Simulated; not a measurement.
# Cost against accuracy in the optics of CdF2

Aim: to see which settings the spectrum of CdF2 depends on, and what each costs.

Program: an electronic-structure code. Level of theory: DFT, PBE, plane-wave PAW, default files, scalar-relativistic, independent-particle optical response without local fields. Results are calculated unless marked as measured.

## (1) Set-up

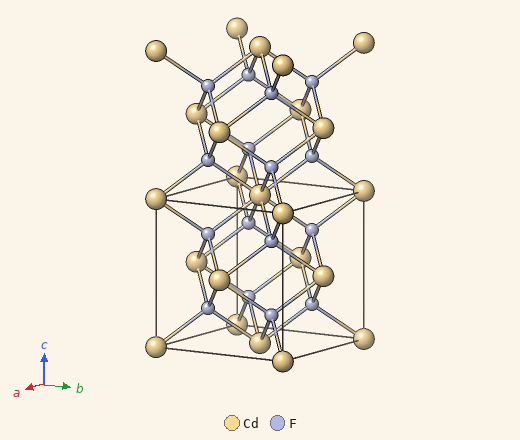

Start, viewed from a free direction; cadmium orange, fluorine light blue. 1×1×2 cells are drawn. This picture shows the conventional cell, with its axes. Some periodic images of atoms are drawn too.

Coordinates:

```cif
data_structure
_symmetry_space_group_name_H-M 'P 1'
_symmetry_Int_Tables_number 1
_cell_length_a 3.8099
_cell_length_b 3.8099
_cell_length_c 3.8099
_cell_angle_alpha 60.000
_cell_angle_beta 60.000
_cell_angle_gamma 60.000
_cell_volume 39.10
loop_
_atom_site_label
_atom_site_type_symbol
_atom_site_fract_x
_atom_site_fract_y
_atom_site_fract_z
_atom_site_occupancy
Cd1 Cd 0.00000 0.00000 0.00000 1
F2 F 0.75000 0.75000 0.75000 1
F3 F 0.25000 0.25000 0.25000 1
```

## (2) Spectrum

With the density converged, the vertical transitions are summed over the zone.

File input.yaml:

```yaml
crystal:
  lattice:
    - [0.0, 2.694, 2.694]
    - [2.694, 0.0, 2.694]
    - [2.694, 2.694, 0.0]
  atoms:
    - { symbol: Cd, position: [0.0, 0.0, 0.0] }
    - { symbol: F, position: [0.75, 0.75, 0.75] }
    - { symbol: F, position: [0.25, 0.25, 0.25] }
kpoints:
  mp_grid: { grid: [7, 7, 7] }
scf:
  occupations: { method: fixed }
hamiltonian:
  xc: pbe
  pseudopotentials: { kind: paw }
output:
  optics:
    e_range: [0, 20]
    de: 0.05
    sigma: 0.1
    nscf_kmesh: { grid: [10, 10, 10] }
    bands: auto
```

Run with:

```console
dft run input.yaml --threads 2 --pin off --max-ram 5120MiB --backend cpu --events-out ev --progress --plain --runs-dir out
```

Numbers of over 12 decimals in the logs are rounded to 6 here.

The program printed:

```text
[...]
Crystal: 3 atoms, lattice volume = 39.104 Å³
Basis set: ecut = 420 eV, 749 PW (Γ)
Bands: 21, of which v1, the nominal top of the filled ones, is band 17 counted from 1 (16 counted from 0)
[...]
Space group: Fm-3m (ITA 225), of the structure as read, at distance tolerance 3.4e-5 Å
k-points: 20 of 343
[...]
preconditioner: auto → none  [insulator: Δε(μ)=3.159 eV  Ē_g=16.577 eV  n_scr=14 (ndim 8)  ℏωp=30.3 eV  f_vac=0.125  ε∞_Penn≈4.3]
[...]
SCF 1 converged in 8 iterations: F = -9872.135558 eV  dr2 = 1.70e-12
[...]
SCF converged after 8 iterations
Free energy (F): -9872.135558 eV
[...]
Fermi energy:    6.384815 eV
[...]
(head of the table of spectra)
# eps_inf(xx yy zz) = 2.945087 2.945087 2.945087
# eps_inf_bands = all
# eps_inf_summed_bands(xx yy zz) = 2.926167 2.926167 2.926167
# eps_inf_completed(xx yy zz) = 2.945087 2.945087 2.945087
# k_sum = mesh_cells
# eps2_relative_error = 0.0006
# eps_inf_relative_error = 0.0039
# f_sum_n_eff(xx yy zz) = 24.944784 24.944784 24.944784 of n_electrons = 34.000000
# f_sum_n_eff_momentum_only(xx yy zz) = 13.534339 13.534339 13.534339
# n_bands = 71
# n_bands_set_by = photon_energy
# valid_up_to_ev = 66.490894
# evaluated_top_ev = 168.650000
# all_electron_strengths = true
# band_completion = completed
# lanczos_steps = 4
# wanted_up_to_ev = 45.112883
# change_inside_cells = 0.0001 (estimated)
```

Elapsed: 31 s, on 2 threads of Intel Xeon Platinum 8259CL at 2.50GHz (Skylake/Cascade Lake), shared host; peak memory 0.75 GiB.

Numbers from this step:

| Property | Result |
| --- | --- |
| electronic dielectric constant ε∞, mean over x, y and z (by symmetry where fewer were run) | 2.945 |
| absorption onset, first axis (α over 10⁴ cm⁻¹, or the direct gap if that lies higher) | 3.852 eV |
| main peak of Im epsilon, first axis | 10.28 eV |
| centre of weight of the strongest loss peak in the window | 15.80 eV |
| photocurrent from vertical transitions in a film 500 nm thick on a perfect mirror (two passes), AM1.5G, no front reflection, all carriers collected | 0.1167 mA/cm² |
| least direct gap on the mesh | 3.598 eV |
| bands summed | 71 |
| spectra valid up to | 66.4909 eV |
| program's estimate of the k-sum error in Im epsilon | 0.06 % |
| electrons in the f-sum | 24.94 |

The Im ε, any direction has structure finer than the step of the table below, so its rows give means over 1 eV, whole bins alone (the curve runs from 0 to 20 eV). Peaks (eV: height): 8.9: 1.59, 10.3: 3.28, 12.4: 3.04, 13.7: 2.92, 17.8: 1.46.

Im ε, any direction against photon energy; means over each step:

```tsv
photon energy (eV)	Im ε, any direction
3	2.1e-5
4	0.328
5	1.09
6	1.29
7	1.33
8	1.16
9	1.23
10	2.27
11	1.45
12	1.77
13	1.82
14	2.67
15	1.85
16	1.13
17	0.866
18	1.15
19	0.802
```

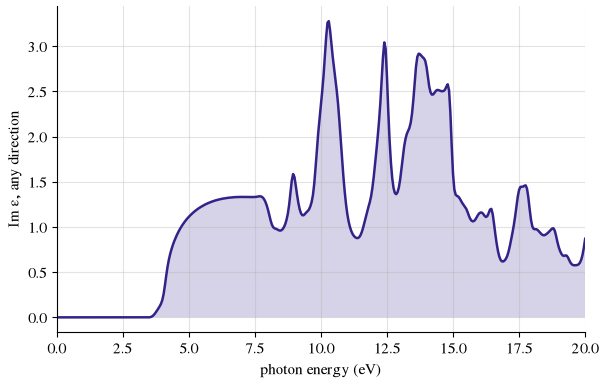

Im ε, any direction against photon energy.

## (3) Static response, r2SCAN

Perturbation theory gives the static response with local fields and the functional's kernel, and it needs no empty bands.

This step: DFT, r2SCAN, plane-wave PAW, default files, scalar-relativistic, static field response by perturbation theory with local fields.

input.yaml, the sections that differ from step 2:

```yaml
hamiltonian:
  xc: r2scan
  pseudopotentials: { kind: paw }
dielectric: {}
# crystal, kpoints, scf: as in step 2
# output: removed
```

The program printed:

```text
[...]
Crystal: 3 atoms, lattice volume = 39.104 Å³
Basis set: ecut = 500 eV, 965 PW (Γ), exchange–correlation on 120×120×120 points (64 copies of the dense FFT grid, shifted against one another)
Bands: 21, of which v1, the nominal top of the filled ones, is band 17 counted from 1 (16 counted from 0)
[...]
k-points: 40 of 343 (irreducible under 8 space group operations, time reversal used)
[...]
SCF 1 converged in 8 iterations: F = -9889.378130 eV  dr2 = 4.30e-11
[...]
DFPT response loops at Γ: preconditioner auto → none (the input reference at scf.mixing.eps_inf says where Resta's filter doesn't serve); β = 0.50; Broyden in place of MSR1
SCF converged after 8 iterations
Free energy (F): -9889.378130 eV
[...]
Fermi energy:    5.817341 eV
[...]
ε∞ (high-frequency dielectric tensor):
[...]
```

Run time: 14 s. Hardware: 2 threads; peak memory 0.77 GiB.

Numbers from this step:

- electronic dielectric constant ε∞, mean over x, y and z (by symmetry where fewer were run): 2.646

ε∞ with local fields:

```
2.65 0.00 0.00
0.00 2.65 0.00
0.00 0.00 2.65
```

Diagonal elements. Born, by row:

```tsv
atom	Z*xx (e)	Z*yy (e)	Z*zz (e)
Cd1	2.443	2.443	2.443
F2	-1.221	-1.221	-1.221
F3	-1.221	-1.221	-1.221
```

The ε∞ with local fields is isotropic, 2.65.

## (4) Norm-conserving files

Norm-conserving potentials need a higher cutoff and treat the core region otherwise than PAW, so they check the potentials.

This step: DFT, PBE, plane waves, norm-conserving files, scalar-relativistic, independent-particle optical response without local fields.

input.yaml, the sections that differ from step 3:

```yaml
hamiltonian:
  xc: pbe
  pseudopotentials: { kind: nc }
output:
  optics:
    e_range: [0, 20]
    de: 0.05
    sigma: 0.1
    nscf_kmesh: { grid: [10, 10, 10] }
    bands: auto
# crystal, kpoints, scf: as in step 3
# dielectric: removed
```

The program printed:

```text
[...]
Crystal: 3 atoms, lattice volume = 39.104 Å³
Basis set: ecut = 1320 eV, 4279 PW (Γ)
Bands: 21, of which v1, the nominal top of the filled ones, is band 17 counted from 1 (16 counted from 0)
[...]
k-points: 20 of 343
[...]
SCF 1 converged in 8 iterations: F = -6135.364819 eV  dr2 = 2.55e-8
[...]
SCF converged after 8 iterations
Free energy (F): -6135.364819 eV
[...]
Fermi energy:    6.466763 eV
[...]
(head of the table of spectra)
# eps_inf(xx yy zz) = 2.942678 2.942678 2.942678
# eps_inf_bands = all
# eps_inf_summed_bands(xx yy zz) = 2.921485 2.921485 2.921485
# eps_inf_completed(xx yy zz) = 2.942678 2.942678 2.942678
# k_sum = mesh_cells
# eps2_relative_error = 0.0007
# eps_inf_relative_error = 0.0040
# f_sum_n_eff(xx yy zz) = 25.106042 25.106042 25.106042 of n_electrons = 34.000000
# f_sum_n_eff_momentum_only(xx yy zz) = 29.215136 29.215136 29.215136
# n_bands = 71
# n_bands_set_by = photon_energy
# valid_up_to_ev = 66.527333
# evaluated_top_ev = 168.750000
# band_completion = completed
# lanczos_steps = 7
# wanted_up_to_ev = 45.112883
# change_inside_cells = 0.0001 (estimated)
```

It took 40 s on 2 threads; peak memory 1 GiB; 79 s of CPU time.

Numbers from this step:

| Item | Value |
| --- | --- |
| electronic dielectric constant ε∞, mean over x, y and z (by symmetry where fewer were run) | 2.943 |
| absorption onset, first axis (α over 10⁴ cm⁻¹, or the direct gap if that lies higher) | 3.844 eV |
| centre of weight of the strongest loss peak in the window | 15.81 eV |
| photocurrent from vertical transitions in a film 500 nm thick on a perfect mirror (two passes), AM1.5G, no front reflection, all carriers collected | 0.1214 mA/cm² |
| least direct gap on the mesh | 3.595 eV |
| spectra valid up to | 66.5273 eV |
| program's estimate of the k-sum error in Im epsilon | 0.07 % |
| electrons in the f-sum | 25.11 |

The Im ε has structure finer than the step of the table below, so its rows give means over 1 eV, whole bins alone (the curve runs from 0 to 20 eV). Peaks (eV: height): base run 8.9: 1.59, 10.3: 3.28, 12.4: 3.04, 13.7: 2.92, 17.8: 1.46; norm-conserving files 8.9: 1.58, 10.3: 3.26, 12.4: 3.04, 13.7: 2.9, 17.8: 1.46.

The runs together. The Im ε by photon energy; means over each step:

```tsv
photon energy (eV)	base run	norm-conserving files
3	2.1e-5	2.5e-5
4	0.328	0.337
5	1.09	1.09
6	1.29	1.29
7	1.33	1.33
8	1.16	1.16
9	1.23	1.23
10	2.27	2.26
11	1.45	1.43
12	1.77	1.77
13	1.82	1.80
14	2.67	2.66
15	1.85	1.86
16	1.13	1.13
17	0.866	0.856
18	1.15	1.15
19	0.802	0.809
```

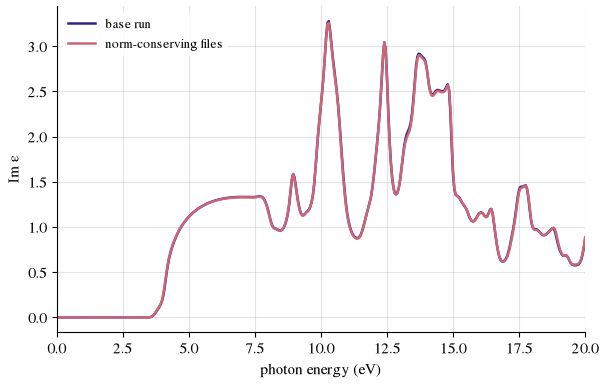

Im ε, plotted against photon energy.

ε∞ hardly moves (2.945 to 2.943), the least direct gap hardly moves (3.598 to 3.595 eV), the onset hardly moves (3.852 to 3.844 eV) and the main peak stays at 10.3 eV, at 1.3 times the base run's time.

## (5) Spin-orbit coupling

Does spin-orbit coupling matter here? It needs spinor wave functions, so it costs several times more.

This step: DFT, PBE, plane-wave PAW, default files, with spin-orbit coupling, independent-particle optical response without local fields.

input.yaml, the sections that differ from step 4:

```yaml
hamiltonian:
  xc: pbe
  pseudopotentials: { kind: paw_fr }
magnetization:
  noncollinear: true
  spin_orbit: true
output:
  optics:
    e_range: [0, 15]
    de: 0.05
    sigma: 0.1
    nscf_kmesh: { grid: [10, 10, 10] }
    bands: { spectra_wanted_up_to: 15 }
# crystal, kpoints, scf: as in step 4
```

The program printed:

```text
[...]
Crystal: 3 atoms, lattice volume = 39.104 Å³
Basis set: ecut = 420 eV, 749 PW (Γ)
Bands: 42, of which v1, the nominal top of the filled ones, is band 34 counted from 1 (33 counted from 0)
[...]
k-points: 20 of 343
[...]
SCF 1 converged in 9 iterations: F = -9874.821314 eV  dr2 = 3.40e-12
[...]
SCF converged after 9 iterations
Magnetization: |M| = 0.0000 μB,  M = (+0.0000, +0.0000, +0.0000) μB
[...]
Free energy (F): -9874.821314 eV
[...]
Fermi energy:    6.390646 eV
[...]
(head of the table of spectra)
# eps_inf(xx yy zz) = 2.947420 2.947420 2.947420
# eps_inf_bands = all
# eps_inf_summed_bands(xx yy zz) = 2.678478 2.678478 2.678478
# eps_inf_completed(xx yy zz) = 2.947420 2.947420 2.947420
# k_sum = mesh_cells
# eps2_relative_error = 0.0031
# eps_inf_relative_error = 0.0040
# f_sum_n_eff(xx yy zz) = 10.564944 10.564944 10.564944 of n_electrons = 34.000000
# f_sum_n_eff_momentum_only(xx yy zz) = 7.431847 7.431847 7.431847
# n_bands = 60
# n_bands_set_by = photon_energy
# valid_up_to_ev = 23.971890
# evaluated_top_ev = 129.650000
# all_electron_strengths = true
# band_completion = completed
# lanczos_steps = 8
# wanted_up_to_ev = 15.000000
# change_inside_cells = 0.0005 (estimated)
```

The job ended after 71 s (2 threads; peak memory 1.3 GiB).

Read-outs, printed or worked out from the files:

```
electronic dielectric constant ε∞, mean over x, y and z (by symmetry where fewer were run)                                                          : 2.947
absorption onset, first axis (α over 10⁴ cm⁻¹, or the direct gap if that lies higher)                                                               : 3.846 eV
main peak of Im epsilon, first axis                                                                                                                 : 10.26 eV
photocurrent from vertical transitions in a film 500 nm thick on a perfect mirror (two passes), AM1.5G, no front reflection, all carriers collected : 0.1304 mA/cm²
least direct gap on the mesh                                                                                                                        : 3.513 eV
bands summed                                                                                                                                        : 60
spectra valid up to                                                                                                                                 : 23.97 eV
program's estimate of the k-sum error in Im epsilon                                                                                                 : 0.31 %
electrons in the f-sum                                                                                                                              : 10.56
```

The runs together. Im ε against photon energy; read off at these points:

```tsv
photon energy (eV)	base run	spin-orbit coupling
3.0	0	0
4.0	0.190	0.198
5.0	1.11	1.11
6.0	1.29	1.29
7.0	1.33	1.33
8.0	1.19	1.19
9.0	1.55	1.54
10.0	2.35	2.40
10.2	3.10	3.16
10.3	3.28	3.23
11.0	1.14	1.14
12.0	1.55	1.63
12.4	3.04	2.95
13.0	1.52	1.52
13.7	2.92	2.77
14.0	2.77	2.51
15.0	1.59	1.74
16.0	1.15	-
17.0	0.648	-
17.8	1.42	-
18.0	1.01	-
19.0	0.777	-
20.0	0.870	-
```

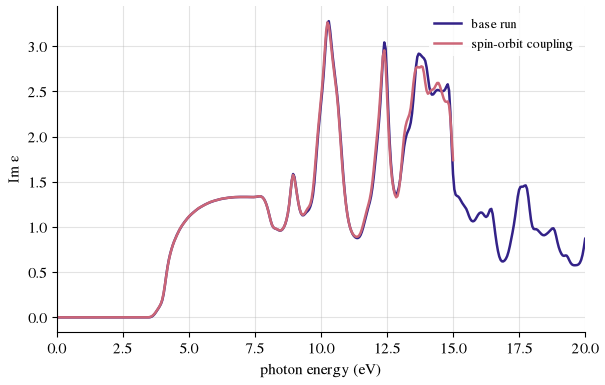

Im ε, plotted against photon energy.

ε∞ stays at 2.95, the least direct gap goes from 3.60 to 3.51 eV, the onset stays at 3.85 eV and the main peak stays at 10.3 eV, at 2.3 times the base run's time.

## (6) All-electron LAPW

An all-electron basis checks the pseudopotential approximation; it sums at mesh points, without interpolation.

This step: DFT, PBE, all-electron LAPW, scalar-relativistic, independent-particle optical response without local fields.

input.yaml, the sections that differ from step 5:

```yaml
hamiltonian:
  xc: pbe
  pseudopotentials: { kind: all_electron, lapw: {} }
output:
  optics:
    e_range: [0, 20]
    de: 0.05
    sigma: 0.1
    nscf_kmesh: { grid: [13, 13, 13] }
    bands: { spectra_wanted_up_to: 20 }
# crystal, kpoints, scf: as in step 5
# magnetization: removed
```

The program printed:

```text
[...]
Crystal: 3 atoms, lattice volume = 39.104 Å³
Basis set: ecut = 366.400659 eV, 609 PW (Γ), exchange–correlation at level 2
Bands: 27, of which v1, the nominal top of the filled ones, is band 22 counted from 1 (21 counted from 0)
[...]
k-points: 20 of 343
[...]
SCF 1 converged in 10 iterations: F = -157673.972808 eV  dr2 = 8.11e-13
[...]
SCF converged after 10 iterations
Free energy (F): -157673.972808 eV
[...]
Fermi energy:    7.031001 eV
[...]
(head of the table of spectra)
# eps_inf(xx yy zz) = 2.876212 2.876212 2.876212
# eps_inf_bands = summed_not_served
# eps_inf_summed_bands(xx yy zz) = 2.876212 2.876212 2.876212
# eps_inf_relative_error = 0.0004
# f_sum_n_eff(xx yy zz) = 20.190779 20.190779 20.190779 of n_electrons = 44.000000
# n_bands = 53
# n_bands_set_by = photon_energy
# valid_up_to_ev = 45.360372
# evaluated_top_ev = 436.600000
```

The job ended after 44 s (2 threads; peak memory 0.48 GiB; 85 s of CPU time).

Read-outs, printed or worked out from the files:

```
electronic dielectric constant ε∞, mean over x, y and z (by symmetry where fewer were run) : 2.876
centre of weight of the strongest loss peak in the window                                  : 16.59 eV
least direct gap on the mesh                                                               : 3.595 eV
bands summed                                                                               : 53
spectra valid up to                                                                        : 45.36 eV
electrons in the f-sum                                                                     : 20.19
```

The sum runs over mesh points 0.16 Å⁻¹ apart with no interpolation, so peaks are partly noise of the mesh and static values carry its error.

The Im ε has structure finer than the step of the table below, so its rows give means over 1 eV, whole bins alone (the curve runs from 0 to 20 eV). Peaks (eV: height): base run 8.9: 1.59, 10.3: 3.28, 12.4: 3.04, 13.7: 2.92, 17.8: 1.46; all-electron LAPW 5.0: 1.99, 5.5: 1.71, 7.5: 1.76, 10.3: 3.76, 12.4: 3.26, 13.8: 3.05, 14.5: 2.84.

The runs together. The Im ε by photon energy; means over each step:

```tsv
photon energy (eV)	base run	all-electron LAPW
3	2.1e-5	0
4	0.328	0.372
5	1.09	1.04
6	1.29	1.28
7	1.33	1.32
8	1.16	1.20
9	1.23	1.22
10	2.27	2.26
11	1.45	1.46
12	1.77	1.78
13	1.82	1.80
14	2.67	2.63
15	1.85	1.88
16	1.13	1.14
17	0.866	0.871
18	1.15	1.12
19	0.802	0.813
```

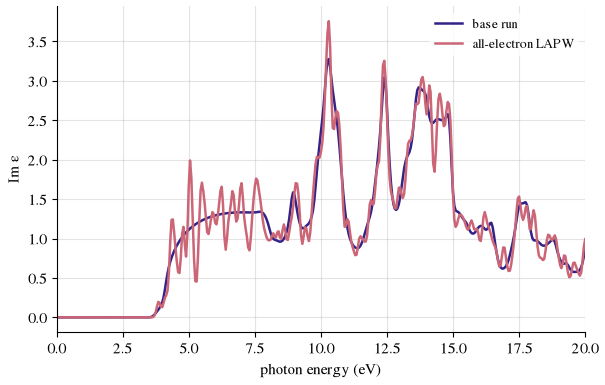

Im ε, plotted against photon energy.

ε∞ goes from 2.95 to 2.88, the least direct gap stays at 3.60 eV and the centre of weight of the strongest loss peak goes from 15.8 to 16.6 eV, at 1.4 times the base run's time. This run lacks the estimate for the higher bands; the summed bands alone gave 2.93 in the other. Part of this change is the error of a sum at mesh points without interpolation, not the method.

(Continued in part 2 of 2.)

[Logs are printed without paths, hosts, clocks, repeated set-up lines and the standing remarks that a program may print on its own settings, such as how far it seeks lower states.]

[Hosts, paths, dates, database ids (printed as entryN), source tags and the programs' standing remarks are cut or masked in the printed files.]
